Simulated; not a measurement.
# Charge state −1 of S_Cl in ThCl4 (I4_1/amd)

How does the lattice of ThCl4 (I4_1/amd) respond to S_Cl at charge −1, and which states lie at the filling edge? The model is a cell of 40 host atoms with 1 Cl taken out and 1 S put in.

Calculated with an electronic-structure code; plane-wave PAW DFT, PBEsol and r2SCAN; relaxation and single points of a defect supercell at fixed charge in a uniform background.

### 1. Set-up

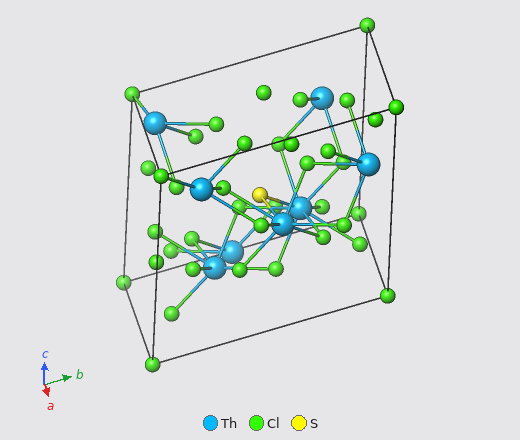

The cell as given, slightly off an axis (thorium blue, chlorine green, sulfur yellow). Bonds to atoms that aren't drawn are left out. Some periodic images of atoms are drawn too.

The cell holds 40 atoms: 8 Th, 31 Cl and 1 S. Cell: a = 11.295 Å, b = 11.295 Å, c = 11.947 Å, α = 58.1°, β = 58.1°, γ = 63.9°. It derives from ThCl4 (space group I4_1/amd). Nearest the centre at fractional (0.621, 0.306, 0.694): S11 at 0.00 Å, Th7 at 2.71 Å, Th4 at 2.89 Å, Cl36 at 3.13 Å, Cl24 at 3.16 Å, Cl19 at 3.46 Å, Cl30 at 3.46 Å, Cl13 at 3.61 Å. The cell carries charge −1.

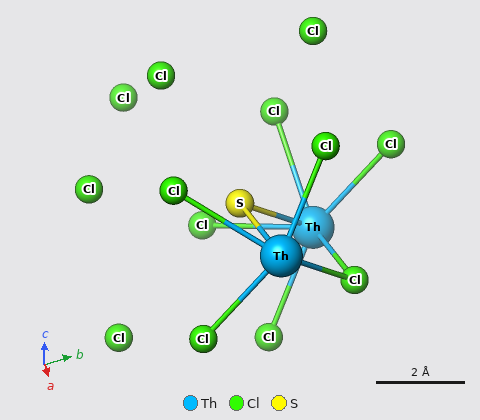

The atoms within 5 Å of the centre. Bonds to atoms that aren't drawn are left out.

The host's dielectric constants go in as inputs: (4.06, 4.06, 3.65) for the electrons alone, (11.69, 11.69, 6.61) with the ions, computed on the host (DFPT, PBEsol).

The cell's shortest repeat is 11.3 Å.

### 2. Relaxing the atoms, PBEsol

Random displacements of about 0.08 Å break the site symmetry at the start, so that the relaxation can reach a distorted minimum if there is one. Forces are taken at one point at (¼, ¼, ¼). The cell holds 1 electron more than the neutral one, with a uniform background that keeps it neutral on the whole.

File qm1.relax/input.yaml:

```yaml
crystal:
  lattice:
    - [0.0, 8.44763865, 7.49706721]
    - [8.44763865, 0.0, 7.49706721]
    - [8.44763865, 8.44763865, 0.0]
  atoms:
    - { symbol: Th, position: [0.125, 0.625, 0.875] }
    - { symbol: Th, position: [0.375, 0.875, 0.125] }
    - { symbol: Th, position: [0.625, 0.125, 0.375] }
    - { symbol: Th, position: [0.875, 0.375, 0.625] }
    - { symbol: Th, position: [0.0, 0.0, 0.0] }
    - { symbol: Th, position: [0.25, 0.25, 0.25] }
    - { symbol: Th, position: [0.5, 0.5, 0.5] }
    - { symbol: Th, position: [0.75, 0.75, 0.75] }
    - { symbol: Cl, position: [0.12067919, 0.80618994, 0.19381006] }
    - { symbol: Cl, position: [0.37067919, 0.05618994, 0.44381006] }
    - { symbol: Cl, position: [0.62067919, 0.30618994, 0.69381006] }
    - { symbol: Cl, position: [0.87067919, 0.55618994, 0.94381006] }
    - { symbol: Cl, position: [0.24567919, 0.43118994, 0.75432081] }
    - { symbol: Cl, position: [0.49567919, 0.68118994, 0.00432081] }
    - { symbol: Cl, position: [0.74567919, 0.93118994, 0.25432081] }
    - { symbol: Cl, position: [0.99567919, 0.18118994, 0.50432081] }
    - { symbol: Cl, position: [0.12932081, 0.44381006, 0.37067919] }
    - { symbol: Cl, position: [0.37932081, 0.69381006, 0.62067919] }
    - { symbol: Cl, position: [0.62932081, 0.94381006, 0.87067919] }
    - { symbol: Cl, position: [0.87932081, 0.19381006, 0.12067919] }
    - { symbol: Cl, position: [0.00432081, 0.81881006, 0.68118994] }
    - { symbol: Cl, position: [0.25432081, 0.06881006, 0.93118994] }
    - { symbol: Cl, position: [0.50432081, 0.31881006, 0.18118994] }
    - { symbol: Cl, position: [0.75432081, 0.56881006, 0.43118994] }
    - { symbol: Cl, position: [0.06881006, 0.25432081, 0.74567919] }
    - { symbol: Cl, position: [0.31881006, 0.50432081, 0.99567919] }
    - { symbol: Cl, position: [0.56881006, 0.75432081, 0.24567919] }
    - { symbol: Cl, position: [0.81881006, 0.00432081, 0.49567919] }
    - { symbol: Cl, position: [0.19381006, 0.87932081, 0.80618994] }
    - { symbol: Cl, position: [0.44381006, 0.12932081, 0.05618994] }
    - { symbol: Cl, position: [0.69381006, 0.37932081, 0.30618994] }
    - { symbol: Cl, position: [0.94381006, 0.62932081, 0.55618994] }
    - { symbol: Cl, position: [0.05618994, 0.37067919, 0.12932081] }
    - { symbol: Cl, position: [0.30618994, 0.62067919, 0.37932081] }
    - { symbol: Cl, position: [0.55618994, 0.87067919, 0.62932081] }
    - { symbol: Cl, position: [0.80618994, 0.12067919, 0.87932081] }
    - { symbol: Cl, position: [0.18118994, 0.99567919, 0.31881006] }
    - { symbol: Cl, position: [0.43118994, 0.24567919, 0.56881006] }
    - { symbol: Cl, position: [0.68118994, 0.49567919, 0.81881006] }
    - { symbol: Cl, position: [0.93118994, 0.74567919, 0.06881006] }
  supercell: [1, 1, 1]
  defects: [{ substitution: { at: 10, symbol: S } }]
total_charge: -1
basis:
  ecutwfc: 420
  xc_grid: 2
hamiltonian:
  xc: pbesol
kpoints:
  mp_grid: { grid: [1, 1, 1], shift: [0.25, 0.25, 0.25] }
scf:
  occupations: { method: fixed }
  max_iter: 60
output:
  forces: true
  charged_corrections: { epsilon: [4.06, 4.06, 3.65], static_epsilon: [11.69, 11.69, 6.61] }
relax:
  f_tol: 0.02
  max_steps: 80
  random_displacement: { amplitude: 0.08, seed: 8655 }
checkpoint:
  write: "../qm1.relax.run"
  compress: false
  write_wavefunctions: true
  write_every: 100000
```

Started as:

```sh
$ dft run input.yaml --threads 4 --pin off --max-ram 7536MiB --backend cpu --events-out ev --progress --plain --runs-dir out
```

Numbers of over 12 decimals in the logs are rounded to 6 here.

The program printed:

```text
[... repeated set-up lines and file paths are left out, and long positions are rounded to six places ...]
Engine: dft, aarch64-unknown-linux-gnu
Pseudopotentials: kind: paw
Pseudopotential: Th, paw, valence charge 12, recommended cutoff 420 eV (normal), Th.paw
Pseudopotential: Cl, paw, valence charge 7, recommended cutoff 420 eV (normal), Cl.paw
Pseudopotential: S, paw, valence charge 6, recommended cutoff 420 eV (normal), S.paw
Functional definition: PBEsol
  exchange = pbesol_x
  correlation = pbesol_c
Crystal: 40 atoms, lattice volume = 1070.020 Å³
Basis set: ecut = 420 eV, 20853 PW (Γ), exchange–correlation on 160×160×160 points (8 copies of the dense FFT grid, shifted against one another)
Bands: 200, of which v1, the nominal top of the filled ones, is band 160 counted from 1 (159 counted from 0)
Symmetry: 1 space group operations
k-points: 1
Non-local potential: Th, projectors of the file, l = 0: 3, l = 1: 2, l = 2: 2, l = 3: 3
Non-local potential: Cl, projectors of the file, l = 0: 2, l = 1: 2, l = 2: 2
Non-local potential: S, projectors of the file, l = 0: 2, l = 1: 2, l = 2: 2
PAW form: soft (Blöchl's): semilocal exchange-correlation on the pseudo side does not see the compensation charge
PAW frozen core: Th, regenerated for the run's functional, and the local potential with it (the file was generated under x = pbe(κ = 0.804, μ = 0.219515), c = pbe(β = 0.066725))
PAW frozen core: Cl, regenerated for the run's functional, and the local potential with it (the file was generated under x = pbe(κ = 0.804, μ = 0.219515), c = pbe(β = 0.066725))
PAW frozen core: S, regenerated for the run's functional, and the local potential with it (the file was generated under x = pbe(κ = 0.804, μ = 0.219515), c = pbe(β = 0.066725))
PAW one-centre angular grid: Th, 590 points (default); XC on 64 Gauss nodes
PAW one-centre angular grid: Cl, 110 points (default); XC on 64 Gauss nodes
PAW one-centre angular grid: S, 110 points (default); XC on 64 Gauss nodes
Initial density: superposition of atomic densities (neutral atoms scaled as one to the charged cell's electrons: chi_scale 0, normalization atom), corrected by the library's trained network
Initial wavefunctions: pseudopotential atomic-orbital guess
Functional: x = pbesol(κ = 0.804, μ = 0.123457), c = pbesol(β = 0.046)
SCF iter   1: F=—  HF=-138296.573964 eV  |F-HF|=—  |Δ(HF+E_count)|=         —  Δρ=6.75e-3  dr2=8.08e-1  ethr=1.77e-3  ⟨swp⟩=4.0  Hψ=666  notcnv=0  defer=35
preconditioner: auto → Resta (q_TF=auto, 2.231 Å⁻¹)  ε∞=4.7  [insulator: Δε(μ)=2.330 eV  Ē_g=10.343 eV  n_scr=188 (ndim 8)  ℏωp=19.8 eV  f_vac=0.060  ε∞_Penn≈4.7]
SCF iter   2: F=—  HF=-138296.414388 eV  |F-HF|=—  |Δ(HF+E_count)|=   1.60e-1  Δρ=2.87e-3  dr2=1.38e-1  ethr=2.52e-4  ⟨swp⟩=3.0  Hψ=317  notcnv=0  defer=38
SCF iter   3: F=—  HF=-138296.400282 eV  |F-HF|=—  |Δ(HF+E_count)|=   1.41e-2  Δρ=9.21e-4  dr2=1.33e-2  ethr=4.33e-5  ⟨swp⟩=3.0  Hψ=266  notcnv=0  defer=38
SCF iter   4: F=—  HF=-138296.401881 eV  |F-HF|=—  |Δ(HF+E_count)|=   1.60e-3  Δρ=2.61e-4  dr2=1.32e-3  ethr=4.16e-6  ⟨swp⟩=3.0  Hψ=350  notcnv=0  defer=38
SCF iter   5: F=—  HF=-138296.403619 eV  |F-HF|=—  |Δ(HF+E_count)|=   1.74e-3  Δρ=1.04e-4  dr2=3.25e-4  ethr=4.11e-7  ⟨swp⟩=3.0  Hψ=333  notcnv=0  defer=37
SCF iter   6: F=—  HF=-138296.403684 eV  |F-HF|=—  |Δ(HF+E_count)|=   6.50e-5  Δρ=4.27e-5  dr2=3.46e-5  ethr=1.02e-7  ⟨swp⟩=3.0  Hψ=335  notcnv=0  defer=37
SCF iter   7: F=-138296.403716 eV  HF=-138296.403716 eV  |F-HF|=1.43e-7  |Δ(HF+E_count)|=   3.17e-5  Δρ=1.58e-5  dr2=5.38e-6  ethr=3.12e-9  ⟨swp⟩=6.0  Hψ=625  notcnv=0
SCF 1 converged in 7 iterations: F = -138296.403716 eV  dr2 = 5.38e-6
  greatest PAW one-centre occupation: 0.980 electrons in one spin orbital (limit 2), on the Th atom at site 0 (counted from 0), in its partial waves of l = 0
relax step   1: F+E_penalty+E_count = -138296.40371567 eV  Δ(F+E_penalty+E_count) = +0.000e0 eV  max|allowed force component| = 2.833e0 eV/Å  Δτ_max = 0.0000 Å  (7 SCF iters, dr2 threshold 1.00e-5 eV, accepted)
[... the SCF cycles and remarks between the steps are left out from here to the last step ...]
relax step   2: F+E_penalty+E_count = -138297.50661805 eV  Δ(F+E_penalty+E_count) = -1.103e0 eV  max|allowed force component| = 1.272e0 eV/Å  Δτ_max = 0.1930 Å  (6 SCF iters, dr2 threshold 1.00e-4 eV, accepted)
relax step   3: F+E_penalty+E_count = -138297.64882130 eV  Δ(F+E_penalty+E_count) = -1.422e-1 eV  max|allowed force component| = 3.335e-1 eV/Å  Δτ_max = 0.1151 Å  (5 SCF iters, dr2 threshold 1.00e-4 eV, accepted)
relax step   4: F+E_penalty+E_count = -138297.69043779 eV  Δ(F+E_penalty+E_count) = -4.162e-2 eV  max|allowed force component| = 5.481e-2 eV/Å  Δτ_max = 0.0641 Å  (6 SCF iters, dr2 threshold 7.65e-6 eV, accepted)
SCF iter   1: F=—  HF=-138297.691251 eV  |F-HF|=—  |Δ(HF+E_count)|=         —  Δρ=4.00e-4  dr2=2.38e-3  ethr=8.52e-6  ⟨swp⟩=5.0  Hψ=429  notcnv=0  defer=38
SCF iter   2: F=—  HF=-138297.690782 eV  |F-HF|=—  |Δ(HF+E_count)|=   4.69e-4  Δρ=1.88e-4  dr2=3.79e-4  ethr=7.44e-7  ⟨swp⟩=2.0  Hψ=343  notcnv=0  defer=38
SCF iter   3: F=—  HF=-138297.690718 eV  |F-HF|=—  |Δ(HF+E_count)|=   6.41e-5  Δρ=5.09e-5  dr2=3.05e-5  ethr=1.19e-7  ⟨swp⟩=2.0  Hψ=318  notcnv=0  defer=36
SCF iter   4: F=—  HF=-138297.692003 eV  |F-HF|=—  |Δ(HF+E_count)|=   1.29e-3  Δρ=1.23e-5  dr2=3.38e-6  ethr=9.53e-9  ⟨swp⟩=2.0  Hψ=284  notcnv=0  defer=35
SCF iter   5: F=—  HF=-138297.692003 eV  |F-HF|=—  |Δ(HF+E_count)|=   1.26e-7  Δρ=4.34e-6  dr2=3.70e-7  ethr=1.06e-9  ⟨swp⟩=3.0  Hψ=343  notcnv=0  defer=35
SCF iter   6: F=-138297.692004 eV  HF=-138297.692004 eV  |F-HF|=1.08e-8  |Δ(HF+E_count)|=   1.34e-7  Δρ=1.54e-6  dr2=5.34e-8  ethr=3.13e-11  ⟨swp⟩=6.0  Hψ=625  notcnv=0
SCF 5 converged in 6 iterations: F = -138297.692004 eV  dr2 = 5.34e-8
relax step   5: F+E_penalty+E_count = -138297.69200351 eV  Δ(F+E_penalty+E_count) = -1.566e-3 eV  max|allowed force component| = 1.706e-2 eV/Å  Δτ_max = 0.0152 Å  (6 SCF iters, accepted)
NSCF: frozen V_eff on 1 k-points
the band table was solved once a step of the walk had ended and its energy, with any forces and stress, was formed, with the checks that follow a solve (955 applications of the Hamiltonian). They found nothing against the state; [...]
SCF converged after 6 iterations
Free energy (F): -138297.692004 eV
Harris-Foulkes:  -138297.692004 eV  (|F-HF|=1.08e-8)
Internal energy: -138297.692004 eV  (E = F + TS)
E sigma→0 (E₀):  -138297.692004 eV
Fermi energy:    5.026621 eV
--- Per-component energies (eV) ---
  E_band       = -1212.153909
  E_kinetic    = 6918.845960
  E_local      = -12466.422084  (includes V_loc(G=0)·N_el)
  E_nonlocal   = 2205.954580
  E_hartree    = 3858.750241
  E_xc         = -6482.008957
  E_vxc        = -5287.569212  (∫ρ·V_xc dr)
  E_paw        = -115469.049554  (= ΣΔE_a)
  E_vpaw       = -300.465239  (= ΣTr[D̂ρ^β])
  E_aug_tail   = 0.002910  (compensation charges beyond the density's cutoff)
  E_ewald      = -16867.357073
  E_core_change = 3.591974  (= ΣΔE_core)
  E_smearing   = -0.000000  (= −TS)
  E_closure    = 0.000000  (closes the sum)
  E_deformation_potential = -12.259883  (in the stress; not in F)
  Σ components = -138297.692004   (vs F -138297.692004, Δ=0.00e0)
--- Forces (eV/Å), atoms counted from 1 ---
  atom   1  Th     0.00917029    -0.01050004    -0.00274314
  atom   2  Th    -0.00588343    -0.00534751    -0.00072735
  atom   3  Th    -0.00668501     0.00753535    -0.00065607
  atom   4  Th     0.00287824    -0.00556229    -0.00392261
  atom   5  Th    -0.00533350    -0.00157858    -0.00081939
  atom   6  Th     0.00322543    -0.00807380     0.00027574
  atom   7  Th     0.00465316    -0.01101511     0.00494466
  atom   8  Th    -0.00612219     0.00821989     0.00431413
  atom   9  Cl     0.00024472     0.00675196     0.00099168
  atom  10  Cl    -0.00108325     0.00102582    -0.00088633
  atom  11  S     -0.00595451    -0.00365238     0.00952755
  atom  12  Cl    -0.00017149    -0.00180986     0.00237652
  atom  13  Cl    -0.00833316     0.00323148    -0.00000451
  atom  14  Cl     0.00363105    -0.00007061    -0.00122514
  atom  15  Cl     0.00257525     0.00026314    -0.00286991
  atom  16  Cl     0.00114545     0.00067600     0.00375340
  atom  17  Cl    -0.00029672    -0.00090051    -0.00059362
  atom  18  Cl    -0.00712689    -0.00110829     0.00475431
  atom  19  Cl     0.00579591    -0.00088514    -0.00533150
  atom  20  Cl     0.00312356    -0.00073460     0.00041657
  atom  21  Cl     0.00019749     0.00137288    -0.00273723
  atom  22  Cl     0.00117838     0.00361453     0.00063361
  atom  23  Cl     0.00107210    -0.00236570     0.00169941
  atom  24  Cl    -0.00071719     0.00675000    -0.01705693
  atom  25  Cl    -0.00051547     0.00007984    -0.00211810
  atom  26  Cl     0.00028692     0.00565559    -0.00055313
  atom  27  Cl     0.00067101     0.00348021    -0.00177595
  atom  28  Cl     0.00137747    -0.00658425     0.00265181
  atom  29  Cl     0.00178835     0.00074961     0.00084043
  atom  30  Cl     0.00160644     0.00136388     0.00004257
  atom  31  Cl     0.00198296    -0.00006418     0.00143117
  atom  32  Cl    -0.00190864    -0.00316838     0.00187608
  atom  33  Cl    -0.00079439     0.00760755    -0.00181961
  atom  34  Cl    -0.00036573     0.00349176    -0.00074612
  atom  35  Cl     0.00122645    -0.00371739     0.00020503
  atom  36  Cl     0.00072731    -0.00149142     0.00797566
  atom  37  Cl     0.00152390     0.00016698    -0.00115158
  atom  38  Cl     0.00195184     0.00080859    -0.00230334
  atom  39  Cl    -0.00094316     0.00330454    -0.00050150
  atom  40  Cl     0.00019616     0.00241713     0.00194968
  max |Σ_I F_I| component: 1.17e-4 eV/Å
--- Charged-cell corrections in eV (Makov–Payne, q = -1.000 e, ε = [11.690, 11.690, 6.610]) ---
  F (periodic)     = -138297.692004  (uncorrected; the corrections below are reported, never added to it)
  E_corr1          = +0.210126  (monopole, q²α_M/2ε̄L, of the cell on which ε is isotropic)
  F Makov-Payne    = -138297.481877  (F + E_corr1; no measured alignment; for a localised charge, not one spread in a band: unchecked)
  no potential alignment in this run, which stands beside a crystal: run the host's input off dft write-host-input, and read the two finished runs by dft place-levels (neither reads a slab, a wire or a sheet, whose cell leaves a vacuum)
--- Band table (eV) ---
  k-point 0: bands = ["-33.8178", "-33.8127", "-33.7981", "-33.7921", [... 192 left out ...] "8.4319", "8.4461", "8.4547", "8.4726"]
--- Relaxed structure (5 steps of the walk, 5 accepted, 0 SCFs on fresh bases) ---
  F+E_penalty+E_count = -138297.69200351 eV   max|allowed force component| = 1.706e-2 eV/Å
  atoms:
    - { symbol: Th, position: [0.125896, 0.625525, 0.873516] }
    - { symbol: Th, position: [0.374559, 0.874642, 0.126397] }
    - { symbol: Th, position: [0.623927, 0.127719, 0.375317] }
    - { symbol: Th, position: [0.856182, 0.372824, 0.628291] }
    - { symbol: Th, position: [-0.000374, 0.002705, -0.001816] }
    - { symbol: Th, position: [0.247781, 0.250815, 0.251691] }
    - { symbol: Th, position: [0.507754, 0.495423, 0.505550] }
    - { symbol: Th, position: [0.749474, 0.749301, 0.749891] }
    - { symbol: Cl, position: [0.119555, 0.807889, 0.193601] }
    - { symbol: Cl, position: [0.373746, 0.053853, 0.440739] }
    - { symbol: S, position: [0.621444, 0.309523, 0.691928] }
    - { symbol: Cl, position: [0.866947, 0.560473, 0.947365] }
    - { symbol: Cl, position: [0.238567, 0.435657, 0.752823] }
    - { symbol: Cl, position: [0.492055, 0.683593, 0.003288] }
    - { symbol: Cl, position: [0.747057, 0.932002, 0.256309] }
    - { symbol: Cl, position: [1.000968, 0.174775, 0.506562] }
    - { symbol: Cl, position: [0.123678, 0.445950, 0.367822] }
    - { symbol: Cl, position: [0.376497, 0.696086, 0.622932] }
    - { symbol: Cl, position: [0.627831, 0.944706, 0.869236] }
    - { symbol: Cl, position: [0.878341, 0.196644, 0.119055] }
    - { symbol: Cl, position: [0.004280, 0.818112, 0.679934] }
    - { symbol: Cl, position: [0.253672, 0.070381, 0.930193] }
    - { symbol: Cl, position: [0.501378, 0.320890, 0.182695] }
    - { symbol: Cl, position: [0.756530, 0.579276, 0.421749] }
    - { symbol: Cl, position: [0.059767, 0.254231, 0.746393] }
    - { symbol: Cl, position: [0.319061, 0.504222, 0.994570] }
    - { symbol: Cl, position: [0.569657, 0.760730, 0.240712] }
    - { symbol: Cl, position: [0.817229, 0.006055, 0.496483] }
    - { symbol: Cl, position: [0.193167, 0.881554, 0.804514] }
    - { symbol: Cl, position: [0.440050, 0.132156, 0.055567] }
    - { symbol: Cl, position: [0.694535, 0.378172, 0.304872] }
    - { symbol: Cl, position: [0.937349, 0.632083, 0.555683] }
    - { symbol: Cl, position: [0.055767, 0.371030, 0.128634] }
    - { symbol: Cl, position: [0.309425, 0.623168, 0.377161] }
    - { symbol: Cl, position: [0.554638, 0.872303, 0.629858] }
    - { symbol: Cl, position: [0.800941, 0.111731, 0.889994] }
    - { symbol: Cl, position: [0.178475, 0.997161, 0.317963] }
    - { symbol: Cl, position: [0.426569, 0.247972, 0.565680] }
    - { symbol: Cl, position: [0.681247, 0.494810, 0.826001] }
    - { symbol: Cl, position: [0.933871, 0.745155, 0.068646] }
```

The job ended after 43 s (4 threads of Arm Neoverse V1, shared host; peak memory 1.5 GiB).

(Part 1 of 3 ends here.)

[Logs are printed without paths, hosts, clocks, repeated set-up lines and the standing remarks that a program may print on its own settings, such as how far it seeks lower states.]

[Hosts, paths, dates, database ids (printed as entryN), source tags and the programs' standing remarks are cut or masked in the printed files.]

[A defect's name tells the site on which it was built; relaxed atoms can leave that site.]

[For some hosts the program warned that the k-mesh of the response run may be too coarse for force constants and the static dielectric constant; such warnings are not shown here.]
